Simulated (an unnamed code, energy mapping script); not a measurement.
# Spin model of CrI2 monolayer from collinear orders

How strongly do the moments of CrI2 monolayer couple under PBE+U with a computed U? The plan is to run several orders and fit a Heisenberg model.

Method: PBE with U on Cr d by linear response, ortho-atomic projectors; plane waves, U on orthogonalised atomic orbitals unless named otherwise, collinear spin, no spin–orbit coupling, in the unnamed code.

## 1. The starting structure

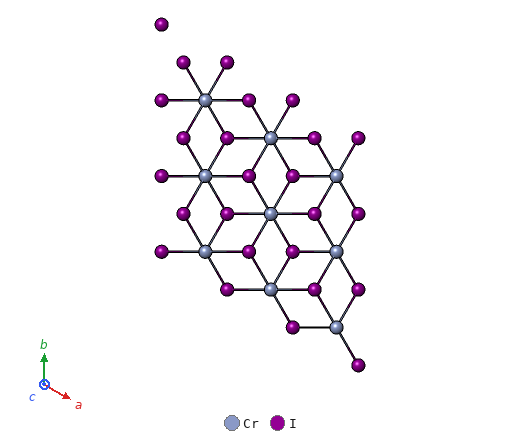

Start, viewed from above; chromium light blue, iodine purple. 3×3×1 cells are drawn. Bonds to atoms that aren't drawn are left out. Some periodic images of atoms are drawn too.

The cell holds 3 atoms: 1 Cr and 2 I. Cell: a = 4.101 Å, b = 4.101 Å, c = 18.259 Å, α = 90.0°, β = 90.0°, γ = 120.0°. It derives from CrI2. one layer cut from the bulk crystal, unrelaxed, 15 A of vacuum. Vacuum lies along c.

The cell comes from a database of computed structures, and need not be the one that the compound takes in experiment.

With a computed U no number in the result is fitted to experiment, though U carries the errors of its own one-shot run.

## 2. The Hubbard U from the response of the shell

A small shift of the shell's potential moves charge, once with all else frozen (χ₀) and once with the crystal screening it (χ); U is the difference of their inverses, taken as matrices. The response is summed over a mesh of wavevectors, so that a shifted site feels less of its own images.

Input file input.yaml:

```yaml
crystal:
  lattice:
    - [4.101191736, 0.0, 0.0]
    - [-4.101191736, 7.103472458, 0.0]
    - [0.0, 0.0, 18.25888]
  atoms:
    - { symbol: Cr, position: [0.666667, 0.1666665, 0.500291], spin: 3.0 }
    - { symbol: Cr, position: [0.666667, 0.6666665, 0.500291], spin: -3.0 }
    - { symbol: I, position: [3.33e-07, 0.499999834, 0.410759] }
    - { symbol: I, position: [3.33e-07, 0.999999834, 0.410759] }
    - { symbol: I, position: [0.333333667, 0.333333166, 0.589241] }
    - { symbol: I, position: [0.333333667, 0.833333166, 0.589241] }
magnetization:
  spin_polarized: true
kpoints:
  mp_grid: { grid: [8, 4, 1] }
hamiltonian:
  xc: pbe
  hubbard:
    sites: [{ species: Cr, l: d, u_eff: linear-response }]
    projectors: ortho-atomic
    lr: { qmesh: [2, 1, 1], qmesh_shift: [0.5, 0.5, 0.0] }
scf:
  occupations: { method: fermi_dirac, width: 0.05 }
output:
  eigenvalues: true
```

Command:

```
dft run input.yaml --threads 4 --pin off --max-ram 8192MiB --backend cpu --events-out ev --progress --plain --runs-dir out
```

Numbers of over 12 decimals in the logs are rounded to 6 here.

Output:

```text
Engine: dft, aarch64-unknown-linux-gnu
Pseudopotentials: kind: paw
Pseudopotential: Cr, paw, valence charge 14, recommended cutoff 420 eV (normal), Cr.paw
Pseudopotential: I, paw, valence charge 17, recommended cutoff 420 eV (normal), I.paw
Functional definition: PBE
  parameter kappa = 0.804
  parameter beta = 0.066725
  exchange = pbe_x(kappa = kappa, mu = beta*pi^2/3)
  correlation = pbe_c(beta = beta)
davidson cushion auto → off  (block headroom 14 ≥ Hubbard manifold empty extent 5; pin scf.eigensolver.cushion to override)
LR-U cycle 1: input U_eff = [0.000, 0.000] eV
Crystal: 6 atoms, lattice volume = 531.931 Å³
Basis set: ecut = 420 eV, 10391 PW (Γ)
Bands: 62, of which v1, the nominal top of the filled ones, is band 48 counted from 1 (47 counted from 0)
Symmetry: 2 space group operations
Space group: Pm (ITA 6), of the structure as read, at distance tolerance 8.1e-5 Å
Magnetic group: BNS 6.23 (UNI 30), of the structure as read, at distance tolerance 8.1e-5 Å
k-points: 13 of 32 (time reversal used)
Non-local potential: Cr, projectors of the file, l = 0: 3, l = 1: 2, l = 2: 3, l = 3: 1
Non-local potential: I, projectors of the file, l = 0: 2, l = 1: 2, l = 2: 2, l = 3: 2
PAW form: soft (Blöchl's): semilocal exchange-correlation on the pseudo side does not see the compensation charge
PAW one-centre angular grid: Cr, 590 points (default); XC on 64 Gauss nodes
PAW one-centre angular grid: I, 590 points (default); XC on 64 Gauss nodes
Initial density: superposition of atomic densities (neutral atoms: chi_scale 0, normalization atom)
Starting moments: Σ|m| = 6 μB on 2 of 6 sites
Starting magnetic order: antiferromagnet; a translation exchanges its spin sublattices: spin-degenerate at every k-point
Initial wavefunctions: pseudopotential atomic-orbital guess
Functional: x = pbe(κ = 0.804, μ = 0.219515), c = pbe(β = 0.066725)
iter 1 solved again at ethr=6.12e-3 eV; its pass at ethr=1.00e-1 eV (dr2=5.87e0 eV) is discarded
SCF iter   1: F=—  HF=-36808.913311 eV  |F-HF|=—  |Δ(HF+E_count)|=         —  Δρ=1.68e-2 (↑1.68e-2 ↓1.68e-2)  dr2=6.20e0  dr2_m=3.42e-1  M=0.000 μB ∫|m|=7.505 μB  β_m=1.00  ethr=6.12e-3  ⟨swp⟩=8.8  Hψ=4327  notcnv=0
preconditioner: auto → none  [metal: Δε(μ)=0.013 eV  Ē_g=8.550 eV  σ=0.050 eV  W_gap=0.07  n_scr=88 (ndim 8)  ℏωp=10.2 eV  f_vac=0.625  D(μ)=9.30/eV (n_scr^D=44)  sad-step TF]
SCF iter   2: F=—  HF=-36808.630173 eV  |F-HF|=—  |Δ(HF+E_count)|=   2.83e-1  Δρ=7.67e-3 (↑7.67e-3 ↓7.67e-3)  dr2=6.32e-1  dr2_m=1.74e-1  M=0.000 μB ∫|m|=8.045 μB  β_m=1.00  ethr=6.12e-3  ⟨swp⟩=4.3  Hψ=1913  notcnv=0  defer=4
SCF iter   3: F=—  HF=-36808.507014 eV  |F-HF|=—  |Δ(HF+E_count)|=   1.23e-1  Δρ=3.17e-3 (↑3.17e-3 ↓3.17e-3)  dr2=9.77e-2  dr2_m=1.34e-2  M=0.000 μB ∫|m|=8.187 μB  β_m=1.00  ethr=6.58e-4  ⟨swp⟩=6.2  Hψ=2024  notcnv=0  defer=15
SCF iter   4: F=—  HF=-36808.585324 eV  |F-HF|=—  |Δ(HF+E_count)|=   7.83e-2  Δρ=1.09e-3 (↑1.09e-3 ↓1.09e-3)  dr2=1.07e-2  dr2_m=6.84e-4  M=0.000 μB ∫|m|=8.237 μB  β_m=1.00  ethr=1.02e-4  ⟨swp⟩=5.8  Hψ=2204  notcnv=0  defer=18
SCF iter   5: F=—  HF=-36808.665460 eV  |F-HF|=—  |Δ(HF+E_count)|=   8.01e-2  Δρ=3.89e-4 (↑3.89e-4 ↓3.89e-4)  dr2=1.65e-3  dr2_m=1.78e-4  M=0.000 μB ∫|m|=8.259 μB  β_m=0.30  ethr=1.11e-5  ⟨swp⟩=4.2  Hψ=1891  notcnv=0  defer=3
Mixer restart at iter 5: flushing history
spin-set hold released at iteration 5 (site moments contracting): the magnetisation degrees of freedom join the quasi-Newton model from the next iteration; the mixer history was flushed
SCF iter   6: F=—  HF=-36808.709611 eV  |F-HF|=—  |Δ(HF+E_count)|=   4.42e-2  Δρ=2.95e-4 (↑2.95e-4 ↓2.95e-4)  dr2=4.93e-4  dr2_m=1.90e-4  M=0.000 μB ∫|m|=8.264 μB  β_m=0.65  ethr=1.72e-6  ⟨swp⟩=3.3  Hψ=1608  notcnv=0  defer=3
SCF iter   7: F=—  HF=-36808.756623 eV  |F-HF|=—  |Δ(HF+E_count)|=   4.70e-2  Δρ=7.05e-4 (↑7.05e-4 ↓7.05e-4)  dr2=2.00e-2  dr2_m=6.97e-4  M=0.000 μB ∫|m|=8.294 μB  β_m=0.44  ethr=5.14e-7  ⟨swp⟩=5.3  Hψ=2584  notcnv=0  defer=1
SCF iter   8: F=—  HF=-36808.753309 eV  |F-HF|=—  |Δ(HF+E_count)|=   3.31e-3  Δρ=1.23e-4 (↑1.23e-4 ↓1.23e-4)  dr2=1.47e-4  dr2_m=5.73e-5  M=0.000 μB ∫|m|=8.278 μB  β_m=0.53  ethr=5.14e-7  ⟨swp⟩=5.3  Hψ=2619  notcnv=0  defer=1
[...]
SCF 1 converged in 18 iterations: F = -36808.753328 eV  dr2 = 5.00e-12
[...]
LR-U reference ψ shed before the perturbed-orbit SCFs — 0.25 GiB of wavefunction and exchange-operator storage released
NSCF: frozen V_eff on 13 k-points
NSCF: frozen V_eff on 64 k-points
DFPT response loops at q = (0.25, -0.5, 0) (fractional): preconditioner auto → none (partly filled bands, converged f_vac=0.630); β = 0.30; Broyden in place of MSR1
LR-U cycle 1: largest |computed − input| of the U and V asked for = 5.2672 eV
LR-U result after 1 cycle(s), on the 2×1×1 q mesh at shift [0.5, 0.5, 0]:
  orbit [0]: n₀ = 4.8301, χ₀ = -2.2814 eV⁻¹, χ = -0.1755 eV⁻¹, U = 5.267 eV, projected Ū = 5.267 eV over the magnetic orbit of site 0 (written back: yes)
  orbit [1]: n₀ = 4.8301, χ₀ = -2.2814 eV⁻¹, χ = -0.1755 eV⁻¹, U = 5.267 eV, projected Ū = 5.267 eV over the magnetic orbit of site 0 (written back: yes)
  q = [0.2500, -0.5000, 0.0000], weight 1.0000: sites [0] shifted on 32 pairs of k-points with 62 bands, 11 passes, the loops' stops and last bands leave some 1.2e-4 eV⁻¹ in χ
[...]
spin-set hold released at iteration 5 (site moments contracting): the magnetisation degrees of freedom join the quasi-Newton model from the next iteration; the mixer history was flushed
[...]
SCF 2 converged in 19 iterations: F = -36805.395229 eV  dr2 = 5.50e-8
Symmetry: 1 space group operations
k-points: 18 of 32 (time reversal used)
[...]
Starting moments: Σ|m| = 6 μB on 2 of 6 sites; this step starts from the density that it was given
[...]
the translation (0, 0.5, 0) carries every atom to within crystal.symmetry.tolerance of an atom of its element with the starting moment reversed, but both spin channels are solved: the run starts from a saved state that isn't shown to keep it, or this solve from the single point that its walk made first
[...]
spin=Collinear: Resta preconditioning applied to the charge; magnetization (m = ρ↑ − ρ↓) channel mixes plain (no charge-response kernel on spin).
[...]
SCF converged after 19 iterations
Magnetization: 0.0000 μB (48.0000 up, 48.0000 down)
Absolute magnetization: 8.9055 μB (∫|ρ↑−ρ↓|, with the PAW one-centre terms)
Spin contamination: 4.2668 ħ² per cell (⟨S²⟩ above its minimum at these occupations)
Per-site moments (μB) at R_I (Å): [(3.857245, 1.184412), (-3.857245, 1.184412), (-0.034462, 1.186897), (0.034462, 1.186897), (0.034056, 1.184412), (-0.034056, 1.184412)]
Free energy (F): -36805.395229 eV
Harris-Foulkes:  -36805.395229 eV  (|F-HF|=1.22e-8)
Internal energy: -36805.394658 eV  (E = F + TS)
E sigma→0 (E₀):  -36805.394943 eV
Entropy (-TS):   -0.000571 eV (-0.095 meV/atom)
Fermi energy:    -0.539994 eV
--- Per-component energies (eV) ---
  E_band       = -2839.119359
  E_kinetic    = 1435.998640
  E_local      = -56546.395015  (includes V_loc(G=0)·N_el)
  E_nonlocal   = -190.381385
  E_hartree    = 27751.864518
  E_xc         = -785.630153
  E_vxc        = -862.441755  (∫ρ·V_xc dr)
  E_hubbard    = 2.689591  (on-site DFT+U / exact-exchange correction)
  E_vhub       = -19.150019  (the Hubbard potential's part of the band-sum identity)
  E_paw        = -21666.351367  (= ΣΔE_a)
  E_vpaw       = -2160.485728  (= ΣTr[D̂ρ^β])
  E_aug_tail   = 0.000759  (compensation charges beyond the density's cutoff)
  E_ewald      = 13192.809755
  E_smearing   = -0.000571  (= −TS)
  E_closure    = -0.000000  (closes the sum)
  Σ components = -36805.395229   (vs F -36805.395229, Δ=0.00e0)
--- Band table (eV; the first three rows and the last of 26) ---
  k-point 0 ↑: bands = [... 44 lower, -2.1384, -1.7350, -1.6772, -0.8526, 0.1678, 2.4807, 3.1480, 3.2503, ... 10 higher]
  k-point 1 ↑: bands = [... 44 lower, -2.2188, -2.1535, -1.8367, -0.8264, -0.0648, 2.8245, 3.1657, 3.4707, ... 10 higher]
  k-point 2 ↑: bands = [... 44 lower, -2.3023, -2.1442, -2.0591, -0.8052, -0.2619, 3.0891, 3.3456, 3.4930, ... 10 higher]
  k-point 12 ↓: bands = [... 44 lower, -3.0088, -2.7792, -2.3922, -1.0841, -0.2891, 3.0554, 3.4390, 3.7055, ... 10 higher]
Occupation matrices written to <dir>
```

Elapsed: 5 min, on 4 threads of Arm Neoverse V2, shared host; peak memory 4.2 GiB.

In the SCF lines HF is the Harris–Foulkes energy and dr2 the Hartree energy of the density residual, in eV; the loop may stop once dr2 is under the threshold and the program's other checks hold. Hψ counts applications of the Hamiltonian.

The response of each shell:

```tsv
site	electrons	χ₀ (1/eV)	χ (1/eV)	U (eV)
Cr1	4.830	-2.281	-0.1755	5.27
Cr2	4.830	-2.281	-0.1755	5.27
```

For Cr1 the on-site elements alone give 1/χ₀ − 1/χ = 5.26 eV, the inverses of the full matrices 5.27 eV, and the program reports 5.27 eV. The state, moments and gap printed next belong to the closing SCF at this U.

The mean over each element's sites is typed into the runs below, where the first set of runs used U = 3.5 eV on Cr d, ortho-atomic projectors.

## 3. A run to fix the orbital filling

A corrected shell can settle in several orbital fillings. One parallel run, with an occupation width a fifth wider than the orders use, therefore is to supply the occupation matrices. All orders start from them.

Input file input.yaml:

```yaml
crystal:
  lattice:
    - [4.101191736, 0.0, 0.0]
    - [-2.050595868, 3.551736229, 0.0]
    - [0.0, 0.0, 18.25888]
  atoms:
    - { symbol: Cr, position: [0.666667, 0.333333, 0.500291], spin: 3.0 }
    - { symbol: I, position: [3.33e-07, 0.999999667, 0.410759] }
    - { symbol: I, position: [0.333333667, 0.666666333, 0.589241] }
magnetization:
  spin_polarized: true
kpoints:
  mp_grid: { grid: [7, 7, 1] }
hamiltonian:
  xc: pbe
  hubbard:
    sites: [{ species: Cr, l: d, u_eff: 5.27 }]
    projectors: ortho-atomic
scf:
  occupations: { method: fermi_dirac, width: 0.06 }
output:
  eigenvalues: true
```

Output:

```text
[...]
Crystal: 3 atoms, lattice volume = 265.965 Å³
Basis set: ecut = 420 eV, 5161 PW (Γ)
Bands: 31, of which v1, the nominal top of the filled ones, is band 24 counted from 1 (23 counted from 0)
Symmetry: 6 space group operations
[...]
k-points: 8 of 49 (time reversal used)
[...]
Starting moments: Σ|m| = 3 μB on 1 of 3 sites
[...]
SCF iter   1: F=—  HF=-18401.700968 eV  |F-HF|=—  |Δ(HF+E_count)|=         —  Δρ=2.18e-2 (↑9.52e-3 ↓2.18e-2)  dr2=1.98e0  dr2_m=3.66e-1  M=4.000 μB ∫|m|=4.253 μB  β_m=1.00  ethr=3.10e-3  ⟨swp⟩=11.5  Hψ=2778  notcnv=0
[...]
SCF iter  13: F=-18402.604074 eV  HF=-18402.604074 eV  |F-HF|=2.85e-9  |Δ(HF+E_count)|=   1.04e-6  Δρ=2.56e-6 (↑2.56e-6 ↓1.61e-6)  dr2=1.93e-8  dr2_m=6.52e-9  M=4.000 μB ∫|m|=4.940 μB  ethr=2.08e-10  ⟨swp⟩=7.7  Hψ=2158  notcnv=0
SCF 1 converged in 13 iterations: F = -18402.604074 eV  dr2 = 1.93e-8
[...]
Symmetry: 2 space group operations
k-points: 16 of 49 (time reversal used)
[...]
SCF 2 converged in 7 iterations: F = -18402.699989 eV  dr2 = 2.61e-8
[...]
SCF 3 converged in 2 iterations: F = -18402.699989 eV  dr2 = 4.62e-9
Symmetry: 1 space group operations
k-points: 25 of 49 (time reversal used)
[...]
SCF 4 converged in 8 iterations: F = -18402.702160 eV  dr2 = 2.99e-8
[...]
SCF 5 converged in 2 iterations: F = -18402.702160 eV  dr2 = 4.48e-9
[...]
an SCF along what the orbitals of the run's state read of its open shells (or to have them read: on a GPU, or by another smearing), with 5 of the crystal's symmetry operations given up (25 k-points in place of 8), reached no lower state that the run goes on to. This is no proof of a minimum
SCF converged after 2 iterations
Stability not told: the SCF's own minimisation came to no verdict on its close; the lowest value that the minimisation read is 3.3e-2 (residual 8.1e-4): no lower mode is shown, and none is ruled out
Magnetization: 4.0000 μB (26.0000 up, 22.0000 down)
Absolute magnetization: 4.5201 μB (∫|ρ↑−ρ↓|, with the PAW one-centre terms)
[...]
Per-site moments (μB) at R_I (Å): [(3.880763, 1.184412), (-0.096441, 1.186897), (-0.095274, 1.184412)]
Free energy (F): -18402.702160 eV
[...]
Internal energy: -18402.700038 eV  (E = F + TS)
E sigma→0 (E₀):  -18402.701099 eV
Entropy (-TS):   -0.002122 eV (-0.707 meV/atom)
Fermi energy:    -0.463886 eV
[...]
--- Band table (eV; the first three rows and the last of 50) ---
  k-point 0 ↑: bands = [... 20 lower, -3.5704, -3.0574, -2.3916, -1.7001, -1.6621, -0.5832, 0.2602, 2.7482, ... 3 higher]
  k-point 1 ↑: bands = [... 20 lower, -3.7676, -3.2249, -2.2685, -2.1760, -1.8428, -1.1391, 0.1342, 3.3696, ... 3 higher]
  k-point 2 ↑: bands = [... 20 lower, -4.1642, -3.5155, -2.9271, -2.5382, -2.2879, -1.2882, 0.0801, 3.1629, ... 3 higher]
  k-point 24 ↓: bands = [... 20 lower, -2.6792, -2.4239, 3.3192, 3.4160, 3.9099, 4.2208, 4.3469, 4.5116, ... 3 higher]
Occupation matrices written to <dir>
```

Elapsed: 2 min, on 4 threads; peak memory 1 GiB.

Read from the output:

```
final state                       : ferromagnetic
electrons in the corrected shells : 4.659 e
largest moment                    : 3.881 μB
```

## 4. Parallel start in cell A (6 atoms)

The parallel order is the zero of energy for this cell and mesh.

Input file input.yaml:

```yaml
crystal:
  lattice:
    - [4.101191736, 0.0, 0.0]
    - [-4.101191736, 7.103472458, 0.0]
    - [0.0, 0.0, 18.25888]
  atoms:
    - { symbol: Cr, position: [0.666667, 0.1666665, 0.500291], spin: 3.0 }
    - { symbol: Cr, position: [0.666667, 0.6666665, 0.500291], spin: 3.0 }
    - { symbol: I, position: [3.33e-07, 0.499999834, 0.410759] }
    - { symbol: I, position: [3.33e-07, 0.999999834, 0.410759] }
    - { symbol: I, position: [0.333333667, 0.333333166, 0.589241] }
    - { symbol: I, position: [0.333333667, 0.833333166, 0.589241] }
magnetization:
  spin_polarized: true
kpoints:
  mp_grid: { grid: [8, 4, 1] }
hamiltonian:
  xc: pbe
  hubbard:
    sites:
      - { species: Cr, l: d, u_eff: 5.27 }
      - { site: 0, l: d, u_eff: 5.27, starting_ns: [{ spin: up, occupation_matrix: cr1_major }, { spin: down, occupation_matrix: cr1_minor }] }
      - { site: 1, l: d, u_eff: 5.27, starting_ns: [{ spin: up, occupation_matrix: cr1_major }, { spin: down, occupation_matrix: cr1_minor }] }
    projectors: ortho-atomic
    occupation_matrices:
      cr1_major:
        matrix:
          - [0.995, -0.001, 0.0, -0.001, 0.001]
          - [-0.001, 0.699, 0.17, -0.114, 0.2]
          - [0.0, 0.17, 0.894, 0.069, -0.114]
          - [-0.001, -0.114, 0.069, 0.949, 0.077]
          - [0.001, 0.2, -0.114, 0.077, 0.86]
      cr1_minor:
        matrix:
          - [0.021, 0.0, 0.0, 0.0, 0.0]
          - [0.0, 0.075, -0.006, 0.004, -0.039]
          - [0.0, -0.006, 0.068, -0.034, 0.004]
          - [0.0, 0.004, -0.034, 0.046, -0.003]
          - [0.0, -0.039, 0.004, -0.003, 0.05]
scf:
  occupations: { method: fermi_dirac, width: 0.05 }
output:
  eigenvalues: true
```

Output:

```text
Warning: crystal.symmetry: narrowed to the stabiliser of the occupation matrices — unitary ops 4 → 2; lowered by the specified shells (site 0, l: d), (site 1, l: d); largest admitted image defect 4.4e-16, smallest excluded 3.4e-1 — at a splitting's scale: the group the occupation matrices' own texture admits
[...]
Crystal: 6 atoms, lattice volume = 531.931 Å³
Basis set: ecut = 420 eV, 10391 PW (Γ)
Bands: 62, of which v1, the nominal top of the filled ones, is band 48 counted from 1 (47 counted from 0)
Symmetry: 2 space group operations
k-points: 18 of 32 (time reversal used)
[...]
Starting moments: Σ|m| = 6 μB on 2 of 6 sites
[...]
SCF iter   1: F=—  HF=-36805.764846 eV  |F-HF|=—  |Δ(HF+E_count)|=         —  Δρ=2.23e-2 (↑1.89e-2 ↓2.23e-2)  dr2=6.94e0  dr2_m=8.28e-1  M=8.000 μB ∫|m|=8.136 μB  β_m=1.00  ethr=3.10e-3  ⟨swp⟩=12.5  Hψ=11558  notcnv=0  defer=24
[...]
SCF iter  13: F=-36805.404263 eV  HF=-36805.404263 eV  |F-HF|=1.25e-9  |Δ(HF+E_count)|=   8.40e-9  Δρ=5.73e-7 (↑5.73e-7 ↓2.31e-7)  dr2=1.69e-9  dr2_m=4.02e-10  M=8.000 μB ∫|m|=9.030 μB  ethr=1.04e-10  ⟨swp⟩=16.9  Hψ=9456  notcnv=0
SCF 1 converged in 13 iterations: F = -36805.404263 eV  dr2 = 1.69e-9
[...]
SCF converged after 13 iterations
Magnetization: 8.0000 μB (52.0000 up, 44.0000 down)
Absolute magnetization: 9.0354 μB (∫|ρ↑−ρ↓|, with the PAW one-centre terms)
[...]
Per-site moments (μB) at R_I (Å): [(3.879723, 1.184412), (3.879723, 1.184412), (-0.095953, 1.186897), (-0.095953, 1.186897), (-0.094797, 1.184412), (-0.094797, 1.184412)]
Free energy (F): -36805.404263 eV
[...]
Internal energy: -36805.402322 eV  (E = F + TS)
E sigma→0 (E₀):  -36805.403292 eV
Entropy (-TS):   -0.001941 eV (-0.324 meV/atom)
Fermi energy:    -0.467488 eV
[...]
--- Specified on-site occupations, and those of the state reported ---
  electrons in the specified blocks: 9.3140 specified, 9.3165 found
  site 0 (l=d) ↑: largest change of an orbital's occupation 0.0013; electrons 4.3970 specified, 4.3974 found; spectral distance 0.0014
[...]
site 0 (l=d) ↓: largest change of an orbital's occupation 0.0010; electrons 0.2600 specified, 0.2609 found; spectral distance 0.0008
[...]
--- Band table (eV; the first three rows and the last of 36) ---
  k-point 0 ↑: bands = [... 44 lower, -3.0857, -3.0554, -2.9247, -2.3917, -1.7003, -1.6621, -0.9745, -0.5845, ... 10 higher]
  k-point 1 ↑: bands = [... 44 lower, -3.1661, -2.8340, -2.6136, -2.2690, -2.0993, -1.8059, -1.0957, -1.0432, ... 10 higher]
  k-point 2 ↑: bands = [... 44 lower, -2.7621, -2.7621, -2.4057, -2.4057, -2.1618, -2.1618, -1.3532, -1.3532, ... 10 higher]
  k-point 17 ↓: bands = [... 44 lower, 3.3448, 3.3448, 3.7531, 3.7531, 3.9524, 3.9524, 4.0721, 4.0721, ... 10 higher]
Occupation matrices written to <dir>
```

Run time: 36 s. Hardware: 4 threads; peak memory 1.5 GiB; 2.3 min of CPU time.

Spin moment in the sphere by atom:

```tsv
atom	spin moment in the sphere (μB)
Cr1	3.88
Cr2	3.88
I3	-0.10
I4	-0.10
I5	-0.09
I6	-0.09
```

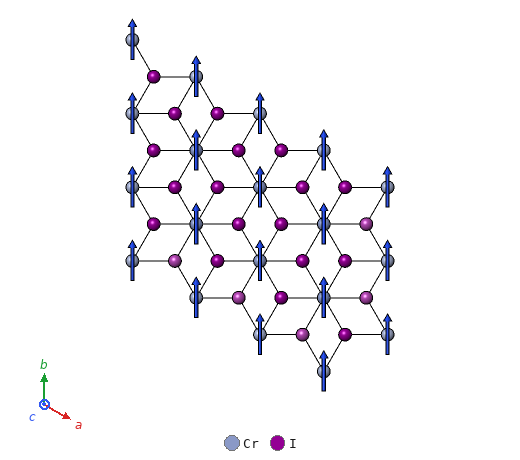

Spin moment in the sphere as arrows, the longest 3.88 μB. Up and down stand for the sign. Arrows give size and sign along the axis of quantisation, drawn up and down the page. 3×1×1 cells are drawn. Some periodic images of atoms are drawn too.

The run ends ferromagnetic.

(Part 1 of 3 ends here.)

[Logs and program files are shortened in this print: banners, set-up blocks, solver, clock and traceback lines can be left out without a mark of their own.]

[Logs are printed without paths, hosts, clocks, repeated set-up lines and the standing remarks that a program may print on its own settings, such as how far it seeks lower states.]

[Hosts, paths, dates, database ids (printed as entryN), source tags and the programs' standing remarks are cut or masked in the printed files.]

[Where a cell is said to come from a database of computed structures, the database is the Materials Project.]
